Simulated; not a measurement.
**Single-point calculation of TaN**

- system: TaN (I4/mmm, 2 atoms in the cell)
- method: DFT, PBEsol, plane waves, PAW, no spin polarisation

The structure derives from an entry of the Crystallography Open Database. Some settings of this run were made unusual or wrong on purpose. Figures and captions count atoms from 1; the log counts them from 0 in places.

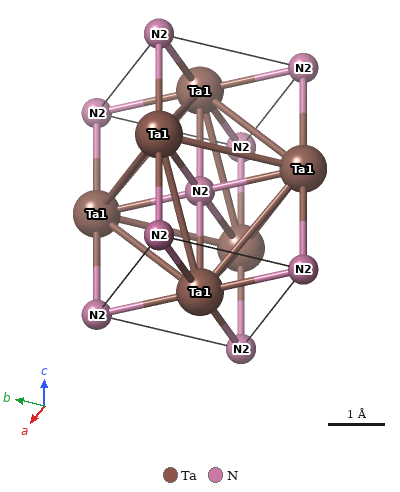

Figure 1. The input geometry (ball-and-stick view of the cell 2 times as large as that of the calculation, set on its symmetry axes, seen at an oblique angle; atoms are numbered from 1 in the order of the input). Near neighbours in the crystal (not all of them lie inside the picture): Ta has 6 N at 2.00 to 2.18 Å and 12 Ta at 2.84 to 2.96 Å; N has 6 Ta at 2.00 to 2.18 Å.

Input
```yaml
crystal:
  lattice:
    - [0.0, 2.00468, 2.179]
    - [2.00468, 0.0, 2.179]
    - [2.00468, 2.00468, 0.0]
  atoms:
    - { symbol: Ta, position: [0.5, 0.5, 0.5] }
    - { symbol: "N", position: [0.0, 0.0, 0.0] }
basis:
  ecutwfc: 420
kpoints:
  mp_grid: { grid: [18, 18, 18] }
hamiltonian:
  xc: pbesol
scf:
  occupations: { method: fixed }
  max_iter: 80
output:
  forces: true
  eigenvalues: true
  stress: true
```

Machine: 1 thread of an Arm (aarch64) CPU, shared host.

Launched with:
```bash
dft run input.yaml --threads 1 --pin off --max-ram 1228MiB --backend cpu --events-out ev --progress --plain --runs-dir out
```

Log
```
Engine: dft, aarch64-unknown-linux-gnu
Pseudopotentials: kind: paw
Pseudopotential: Ta, paw, valence charge 13, recommended cutoff 420 eV (normal), Ta.paw
Pseudopotential: N, paw, valence charge 5, recommended cutoff 420 eV (normal), N.paw
Functional definition: PBEsol
  exchange = pbesol_x
  correlation = pbesol_c
Crystal: 2 atoms, lattice volume = 17.514 Å³
Basis set: ecut = 420 eV, 339 PW (Γ), exchange–correlation on 40×40×40 points (8 copies of the dense FFT grid, shifted against one another)
Bands: 13, of which v1, the nominal top of the filled ones, is band 9 counted from 1 (8 counted from 0)
Symmetry: 16 space group operations
Space group: I4/mmm (ITA 139), of the structure as read, at distance tolerance 2.6e-5 Å
k-points: 480 of 5832
Non-local potential: Ta, projectors of the file, l = 0: 3, l = 1: 2, l = 2: 2, l = 3: 1
Non-local potential: N, projectors of the file, l = 0: 2, l = 1: 2, l = 2: 1
PAW form: soft (Blöchl's): semilocal exchange-correlation on the pseudo side does not see the compensation charge
PAW frozen core: Ta, regenerated for the run's functional, and the local potential with it (the file was generated under x = pbe(κ = 0.804, μ = 0.2195149727645171), c = pbe(β = 0.06672455060314922))
PAW frozen core: N, regenerated for the run's functional, and the local potential with it (the file was generated under x = pbe(κ = 0.804, μ = 0.2195149727645171), c = pbe(β = 0.06672455060314922))
PAW one-centre angular grid: Ta, 590 points (default); XC on 64 Gauss nodes
PAW one-centre angular grid: N, 110 points (default); XC on 64 Gauss nodes
Initial density: superposition of atomic densities (neutral atoms: chi_scale 0, normalization atom), corrected by the library's trained network
Initial wavefunctions: pseudopotential atomic-orbital guess
Functional: x = pbesol(κ = 0.804, μ = 0.12345679012345678), c = pbesol(β = 0.046)
SCF iter   1: F=—  HF=-10185.352843 eV  |F-HF|=—  |Δ(HF+E_count)|=         —  Δρ=1.30e-2  dr2=2.71e-2  ethr=1.77e-3  ⟨swp⟩=4.0  Hψ=29702  notcnv=0  defer=834
preconditioner: auto → none  [insulator: Δε(μ)=0.008 eV  Ē_g=12.200 eV  n_scr=8 (ndim 8)  ℏωp=28.1 eV  f_vac=0.000  ε∞_Penn≈6.3]
SCF iter   2: F=—  HF=-10185.349199 eV  |F-HF|=—  |Δ(HF+E_count)|=   3.64e-3  Δρ=8.86e-3  dr2=1.22e-2  ethr=1.51e-4  ⟨swp⟩=2.2  Hψ=12717  notcnv=0  defer=952
SCF iter   3: F=—  HF=-10185.346067 eV  |F-HF|=—  |Δ(HF+E_count)|=   3.13e-3  Δρ=2.33e-3  dr2=3.40e-4  ethr=6.77e-5  ⟨swp⟩=2.3  Hψ=9386  notcnv=0  defer=951
SCF iter   4: F=—  HF=-10185.346100 eV  |F-HF|=—  |Δ(HF+E_count)|=   3.34e-5  Δρ=4.19e-4  dr2=1.71e-5  ethr=1.89e-6  ⟨swp⟩=2.4  Hψ=9222  notcnv=0  defer=939
SCF iter   5: F=—  HF=-10185.346106 eV  |F-HF|=—  |Δ(HF+E_count)|=   5.42e-6  Δρ=3.63e-4  dr2=1.72e-5  ethr=9.50e-8  ⟨swp⟩=2.5  Hψ=9665  notcnv=0  defer=18
SCF iter   6: F=—  HF=-10185.346101 eV  |F-HF|=—  |Δ(HF+E_count)|=   5.25e-6  Δρ=1.76e-4  dr2=3.78e-6  ethr=9.50e-8  ⟨swp⟩=1.0  Hψ=6240  notcnv=0  defer=17
SCF iter   7: F=-10185.346099 eV  HF=-10185.346099 eV  |F-HF|=1.72e-8  |Δ(HF+E_count)|=   1.41e-6  Δρ=1.58e-5  dr2=3.10e-8  ethr=5.56e-10  ⟨swp⟩=5.0  Hψ=33875  notcnv=0
SCF 1 converged in 7 iterations: F = -10185.346099 eV  dr2 = 3.10e-8
  greatest PAW one-centre occupation: 1.000 electrons in one spin orbital (limit 2), on the Ta atom at site 0 (counted from 0), in its partial waves of l = 0
```

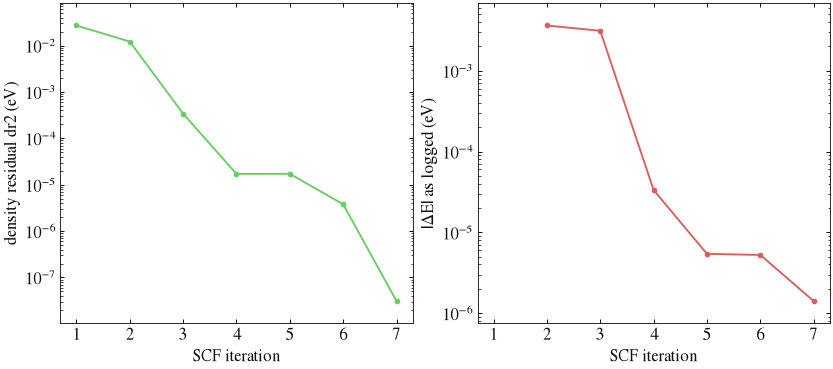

Figure 2. Convergence of the self-consistent field: density residual dr2 and size of the energy change against the SCF iteration. The residual falls almost steadily, with no more than small rises.

```
SCF converged after 7 iterations
Free energy (F): -10185.346099 eV
Harris-Foulkes:  -10185.346099 eV  (|F-HF|=1.72e-8)
Internal energy: -10185.346099 eV  (E = F + TS)
E sigma→0 (E₀):  -10185.346099 eV
Fermi energy:    28.790747 eV
--- Per-component energies (eV) ---
  E_band       = 33.660679
  E_kinetic    = 519.485161
  E_local      = -459.373748  (includes V_loc(G=0)·N_el)
  E_nonlocal   = 66.941048
  E_hartree    = 166.912340
  E_xc         = -283.279225
  E_vxc        = -288.646348  (∫ρ·V_xc dr)
  E_paw        = -8398.518302  (= ΣΔE_a)
  E_vpaw       = -138.569123  (= ΣTr[D̂ρ^β])
  E_aug_tail   = 0.000245  (compensation charges beyond the density's cutoff)
  E_ewald      = -1797.755364
  E_core_change = 0.241745  (= ΣΔE_core)
  E_smearing   = -0.000000  (= −TS)
  E_closure    = 0.000000  (closes the sum)
  Σ components = -10185.346099   (vs F -10185.346099, Δ=0.00e0)
--- Forces (eV/Å), atoms counted from 1 ---
  atom   1  Ta     0.00000000    -0.00000000    -0.00000000
  atom   2  N      0.00000000     0.00000000     0.00000000
  max |Σ_I F_I| component: 4.42e-29 eV/Å
--- Stress (GPa, compression-positive) ---
      148.688081       0.000000      -0.000000
        0.000000     148.688081      -0.000000
       -0.000000      -0.000000      29.698076
  P = ⅓ Tr σ = 109.0247 GPa (1090.247 kbar)
--- Band table (eV; the first three rows and the last of 480) ---
  k-point 0: bands = ["-42.6941", "-8.8556", "-8.8556", "-8.8527", "6.0329", "21.6860", "22.3225", "22.3225", "22.8616", "24.1657", "24.1657", "25.0420", "27.2341"]
  k-point 1: bands = ["-42.6897", "-8.9171", "-8.8609", "-8.8567", "6.1473", "21.2647", "21.7504", "21.9546", "23.2571", "24.2938", "24.3352", "25.4573", "27.6791"]
  k-point 2: bands = ["-42.6770", "-9.0919", "-8.8827", "-8.8599", "6.4773", "20.3701", "20.8505", "21.1496", "23.8006", "24.6138", "24.6289", "26.4529", "28.7713"]
  k-point 479: bands = ["-42.5367", "-10.2478", "-9.2844", "-9.2844", "7.1573", "18.8726", "19.5508", "21.7968", "21.7968", "29.2075", "31.1675", "31.1675", "32.9509"]
```

Outcome

- outcome: converged
- space group (tolerance 0.01 Å): I4/mmm (139)
- electrons treated: 18
- free energy: −10185.3461 eV
- Fermi energy: 28.791 eV
- gap on the k-point mesh: none (metallic)
- pressure: 109.02 GPa
- largest force (length of the vector): under 0.001 eV/Å
- wall time: 15 s
- peak memory: 0.43 GiB

Diagnosis

This input holds a deliberate fault: fixed occupations whatever the gap (`scf.occupations`). Fixed occupations are valid only where a gap stays open. The program still converged, but the numbers can't be taken as results for the intended system. The program warns: filled and empty bands overlap.
